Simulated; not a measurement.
# Structure of Li₁₅Pd₄

Li₁₅Pd₄, cubic, space group I4̄3d (No. 220), a = 10.521 Å. The picture shows the structure after relaxing cell and atoms with PBEsol.

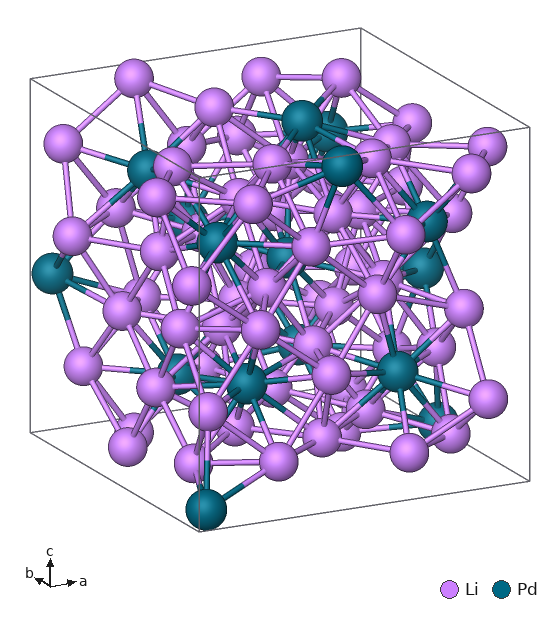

Thin lines mark the conventional cell.

Of the 60 Li atoms in the cell, 12 have eight Li and four Pd neighbours, eight at 2.72–2.76 Å and four at 2.84 Å. The other 48 have seven Li and three Pd neighbours, 2.60–2.89 Å away. Around each Pd lie twelve Li, at the corners of a distorted anticuboctahedron, three at 2.60 Å and nine at 2.72–2.84 Å.

The conventional cell holds 4 formula units in 1164.7 Å³, which makes a density of 3.02 g/cm³.

Cost of the run (cell relaxation, PBEsol, Li15Pd4, 38 atoms, k-mesh 5×5×5, cutoff 420 eV): 42 s of wall time on 4 threads of Intel Xeon 6975P-C (Granite Rapids), shared host.
